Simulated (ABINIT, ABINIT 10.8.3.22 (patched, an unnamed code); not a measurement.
**Quasiparticle gap of Li2HN (R3m) in ABINIT**

How does a plane-wave GW calculation on Li2HN (R3m) run from the first input to the gap?

Calculated with ABINIT 10.8.3.22 (patched build); PBEsol and many-body steps on it, plane waves.

## Step 1: Starting point

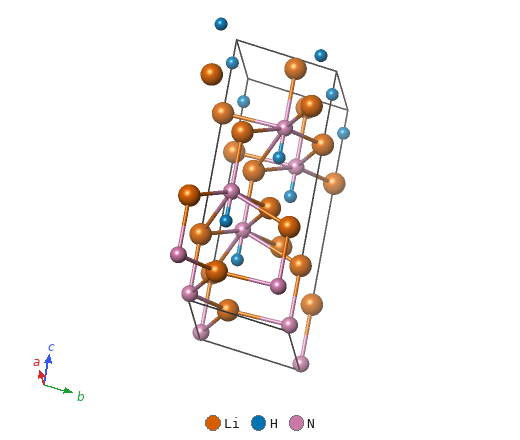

The cell as given, from a free direction (lithium orange, hydrogen blue, nitrogen pink). 2×1×1 cells are drawn. This picture shows the conventional cell, with its axes. Bonds to atoms that aren't drawn are left out. Some periodic images of atoms are drawn too.

The cell and positions are those that the Materials Project relaxed with its own functionals (PBE, PBE+U or r2SCAN), kept fixed.

## Step 2: Ground state

This step: ABINIT 10.8.3.22 (patched build); DFT, PBEsol, plane waves, norm-conserving pseudopotentials.

The ground-state density comes first.

Contents of run.abi:

```
acell 3*1.0 Angstrom
rprim 
  1.801550854310 1.040125870694 3.032341226900
  -1.801550854310 1.040125870694 3.032341226900
  0.000000000000 -2.080251741389 3.032341226900
ntypat 3
znucl 3 1 7
natom 4
typat 1 1 2 3
xred 
  0.282210000000 0.282210000000 0.282210000000
  0.747246000000 0.747246000000 0.747246000000
  0.088517000000 0.088517000000 0.088517000000
  0.975026000000 0.975026000000 0.975026000000
pp_dirpath "pseudos"
pseudos "Li.upf, H.upf, N.upf"
ecut 36
ngkpt 8 8 8
nshiftk 1
shiftk 0 0 0
kptopt 1
chksymbreak 0
nband 12
occopt 1
tolvrs 1e-10
nstep 60
prtwf 0
optforces 0
optstress 0
indata_prefix "in"
outdata_prefix "out"
tmpdata_prefix "tmp"
```

The run is started by

```sh
> abinit run.abi > log
```

Numbers of over 12 decimals in the logs are rounded to 6 here.

The log of the run:

```text
.Version 10.8.3.22 of ABINIT. v10.8.2 released Aug 2026.

 Symmetries : space group R3 m (#160); Bravais hR (rhombohedral)
================================================================================
 Values of the parameters that define the memory need of the present run
     intxc =       0    ionmov =       0      iscf =       7    lmnmax =       4
     lnmax =       4     mgfft =      40  mpssoang =       2    mqgrid =    3001
     natom =       4  nloc_mem =       1    nspden =       1   nspinor =       1
    nsppol =       1      nsym =       6    n1xccc =    2501    ntypat =       3
    occopt =       1   xclevel =       2
-    mband =          12        mffmem =           1         mkmem =          65
       mpw =        2393          nfft =       64000          nkpt =          65
================================================================================
  Rough estimation (10% accuracy) of disk space for files :
================================================================================

--------------------------------------------------------------------------------
------------- Echo of variables that govern the present computation ------------
--------------------------------------------------------------------------------
 -outvars: echo values of preprocessed input variables --------
            acell      1.8897261259E+00  1.8897261259E+00  1.8897261259E+00 Bohr

      chksymbreak           0
             ecut      3.60000000E+01 Hartree
-          fftalg         112

              ixc     -116133
              kpt      0.00000000E+00  0.00000000E+00  0.00000000E+00
                       1.25000000E-01  0.00000000E+00  0.00000000E+00
                       2.50000000E-01  0.00000000E+00  0.00000000E+00
                       3.75000000E-01  0.00000000E+00  0.00000000E+00
                       5.00000000E-01  0.00000000E+00  0.00000000E+00
                       1.25000000E-01  1.25000000E-01  0.00000000E+00
                       2.50000000E-01  1.25000000E-01  0.00000000E+00
                       3.75000000E-01  1.25000000E-01  0.00000000E+00
                       5.00000000E-01  1.25000000E-01  0.00000000E+00
   [... 39 further rows ...]
                       5.00000000E-01  2.50000000E-01  2.50000000E-01
                      -3.75000000E-01  2.50000000E-01  2.50000000E-01
                       outvar_i_n : Printing only first  50 k-points.
         kptrlatt        8    0    0      0    8    0      0    0    8
          kptrlen      5.44710035E+01
P           mkmem          65
            natom           4
            nband          12
            ngfft          40      40      40
             nkpt          65
            nstep          60
             nsym           6
           ntypat           3
              occ      2.000000  2.000000  2.000000  2.000000  2.000000  2.000000
                       0.000000  0.000000  0.000000  0.000000  0.000000  0.000000
        optforces           0
        optstress           0
            prtwf           0
            rprim      1.8015508543E+00  1.0401258707E+00  3.0323412269E+00
[...]
spgroup         160

           tolvrs      1.00000000E-10

             xred      2.8221000000E-01  2.8221000000E-01  2.8221000000E-01
[...]
znucl        3.00000    1.00000    7.00000

================================================================================

 chkinp: Checking input parameters for consistency.

================================================================================
== DATASET  1 ==================================================================
-   mpi_nproc: 1, omp_nthreads: -1 (-1 if OMP is not activated)

--- !DatasetInfo
iteration_state: {dtset: 1, }
dimensions: {natom: 4, nkpt: 65, mband: 12, nsppol: 1, nspinor: 1, nspden: 1, mpw: 2393, }
cutoff_energies: {ecut:  36.0, pawecutdg:  -1.0, }
electrons: {nelect:   1.20000000E+01, charge:   0.00000000E+00, occopt:   1.00000000E+00, tsmear:   1.00000000E-02, }

 Real(R)+Recip(G) space primitive vectors, cartesian coordinates (Bohr,Bohr^-1):
 R(1)=  3.4044377  1.9655530  5.7302944  G(1)=  0.1468671  0.0847938  0.0581704
 R(2)= -3.4044377  1.9655530  5.7302944  G(2)= -0.1468671  0.0847938  0.0581704
 R(3)=  0.0000000 -3.9311061  5.7302944  G(3)=  0.0000000 -0.1695876  0.0581704
 Unit cell volume ucvol=  2.3006913E+02 bohr^3
 Angles (23,13,12)=  5.86694919E+01  5.86694919E+01  5.86694919E+01 degrees

 getcut: wavevector=  0.0000  0.0000  0.0000  ngfft=  40  40  40
         ecut(hartree)=     36.000   => boxcut(ratio)=   2.13203

--- Pseudopotential description ------------------------------------------------
- Li Generated using ONCVPSP code by D. R. Hamann
-  3.00000   3.00000  180301                  znucl, zion, pspdat
12 -116133 1 -1 1944                          pspcod,pspxc,lmax,lloc,mmax
     nproj     2     2
  pspatm : epsatm=    2.60875052
         --- l  ekb(1:nproj) -->
[...]
pspatm: atomic psp has been read  and splines computed

- H Generated using ONCVPSP code by D. R. Hamann
-  1.00000   1.00000  180301                  znucl, zion, pspdat
12 -116133 1 -1 1180                          pspcod,pspxc,lmax,lloc,mmax
     nproj     2     1
  pspatm : epsatm=    0.35585368
         --- l  ekb(1:nproj) -->
[...]
1   -0.494138
 pspatm: atomic psp has been read  and splines computed

- N Generated using ONCVPSP code by D. R. Hamann
-  7.00000   5.00000  180301                  znucl, zion, pspdat
12 -116133 1 -1 1058                          pspcod,pspxc,lmax,lloc,mmax
     nproj     2     2
  pspatm : epsatm=    5.26508482
         --- l  ekb(1:nproj) -->
[...]
pspatm: atomic psp has been read  and splines computed

   1.30061274E+02                                ecore*ucvol(ha*bohr**3)
--------------------------------------------------------------------------------

_setup2: Arith. and geom. avg. npw (full set) are    2373.357    2373.347

================================================================================

--- !BeginCycle
iteration_state: {dtset: 1, }
solver: {iscf: 7, nstep: 60, nline: 4, wfoptalg: 0, }
tolerances: {tolvrs: 1.00E-10, }

     iter   Etot(hartree)      deltaE(h)  residm     vres2
 ETOT  1  -25.102022312155    -2.510E+01 5.500E-02 8.992E+02
 ETOT  2  -25.078403084592     2.362E-02 2.980E-03 9.647E+02
 ETOT  3  -25.284138175187    -2.057E-01 4.647E-03 1.137E+01
 ETOT  4  -25.285714979865    -1.577E-03 9.943E-04 9.226E-01
 ETOT  5  -25.285761726558    -4.675E-05 6.713E-04 8.695E-02
 ETOT  6  -25.285776781121    -1.505E-05 6.714E-04 4.955E-03
 ETOT  7  -25.285777146384    -3.653E-07 1.797E-04 6.186E-05
 ETOT  8  -25.285777150023    -3.639E-09 3.333E-04 5.290E-06
 ETOT  9  -25.285777150800    -7.770E-10 6.643E-05 3.814E-07
 ETOT 10  -25.285777150877    -7.696E-11 1.210E-04 1.396E-08
 ETOT 11  -25.285777150880    -2.817E-12 2.156E-05 4.983E-11

 At SCF step   11       vres2   =  4.98E-11 < tolvrs=  1.00E-10 =>converged.

--- !ResultsGS
iteration_state: {dtset: 1, }
comment   : Summary of ground state results
lattice_vectors:
- [  3.4044377,   1.9655530,   5.7302944, ]
- [ -3.4044377,   1.9655530,   5.7302944, ]
- [  0.0000000,  -3.9311061,   5.7302944, ]
lattice_lengths: [   6.94909,    6.94909,    6.94909, ]
lattice_angles: [ 58.669,  58.669,  58.669, ] # degrees, (23, 13, 12)
lattice_volume:   2.3006913E+02
convergence: {deltae: -2.817E-12, res2:  4.983E-11, residm:  2.156E-05, diffor:  0.000E+00, }
etotal    :  -2.52857772E+01
entropy   :   0.00000000E+00
fermie    :   4.93996043E-02
cartesian_stress_tensor: null
pressure_GPa: null
xred      :
- [  2.8221E-01,   2.8221E-01,   2.8221E-01, Li]
- [  7.4725E-01,   7.4725E-01,   7.4725E-01, Li]
- [  8.8517E-02,   8.8517E-02,   8.8517E-02,  H]
- [  9.7503E-01,   9.7503E-01,   9.7503E-01,  N]
cartesian_forces: null
force_length_stats: {min: null, max: null, mean: null, }

 Integrated electronic density in atomic spheres:
 ------------------------------------------------
 Atom  Sphere_radius  Integrated_density
[...]
4        2.00000          5.19233334
================================================================================

 ----iterations are completed or convergence reached----

 Mean square residual over all n,k,spin=   62.608E-09; max=  21.556E-06
 reduced coordinates (array xred) for    4 atoms
       0.282210000000      0.282210000000      0.282210000000
       0.747246000000      0.747246000000      0.747246000000
       0.088517000000      0.088517000000      0.088517000000
       0.975026000000      0.975026000000      0.975026000000
 rms dE/dt=  0.0000E+00; max dE/dt=  0.0000E+00; dE/dt below (all hartree)
    1       0.000000000000      0.000000000000      0.000000000000
    2       0.000000000000      0.000000000000      0.000000000000
    3       0.000000000000      0.000000000000      0.000000000000
    4       0.000000000000      0.000000000000      0.000000000000

 cartesian coordinates (angstrom) at end:
    1      0.000000    -2.8e-13     2.567271
    2     -0.000000    -7.5e-13     6.797715
    3      0.000000    -9e-14     0.805241
    4     -0.000000    -9.7e-13     8.869835
 length scales=  1.889726125908  1.889726125908  1.889726125908 bohr
              =  1.000000000000  1.000000000000  1.000000000000 angstroms
 prteigrs : about to open file out_EIG
 Fermi (or HOMO) energy (hartree) =   0.04940   Average Vxc (hartree)=  -0.33465
 Eigenvalues (hartree) for nkpt=  65  k points:
 kpt#   1, nband= 12, wtk=  0.00195, kpt=  0.0000  0.0000  0.0000 (reduced coord)
  -1.57185   -1.55320   -0.46942   -0.07302    0.04940    0.04940    0.13791    0.29872
   0.35912    0.35912    0.52063    0.58293
 prteigrs : prtvol=0 or 1, do not print more k-points.

--- !EnergyTerms
iteration_state     : {dtset: 1, }
comment             : Components of total free energy in Hartree
kinetic             :  1.80415172424608E+01
hartree             :  6.12271221191463E+00
xc                  : -6.69942451106868E+00
Ewald energy        : -1.37921341827783E+01
psp_core            :  5.65313891782687E-01
local_psp           : -1.93961025972039E+01
non_local_psp       : -1.01276592059870E+01
total_energy        : -2.52857771508797E+01
total_energy_eV     : -6.88061048582389E+02
band_energy         : -7.38486089977383E+00

== END DATASET(S) ==============================================================
================================================================================

 -outvars: echo values of variables after computation  --------
           etotal     -2.5285777151E+01
            nband          12
             nkpt          65
          spgroup         160
 [... the other variables as echoed above ...]

 Calculation completed.
```

Elapsed: 74 s, on 1 MPI rank of Arm Neoverse V1, shared host; peak memory 0.1 GiB.

This step gave:

```yaml
total_energy: -688.0610 eV
gap: 2.408 eV
k_of_the_valence_top: 0, 0, 0
k_of_the_conduction_bottom: 0, 0, 0
least_direct_gap: 2.408 eV
```

The gap is direct, at Γ.

(Part 1 of 3 ends here.)

[Paths, hosts, dates, memory and timing lines, banners, echoed tables and standing remarks are left out of the program output.]

[Logs are printed without paths, hosts, clocks, repeated set-up lines and the standing remarks that a program may print on its own settings, such as how far it seeks lower states.]

[Runs of the session that timed out or met a known fault of the program may be left out.]

[Hosts, paths, dates, database ids (printed as entryN), source tags and the programs' standing remarks are cut or masked in the printed files.]

[G0W0 gaps are taken among the corrected bands and points alone; a level outside them can change the order at an edge.]

[Where the unnamed code stands beside ABINIT at settings called matched, ABINIT's density can come from a denser mesh and the files from another edition; pairs whose starting gaps differed by over 0.03 eV were left out, so agreement reads better than it is.]
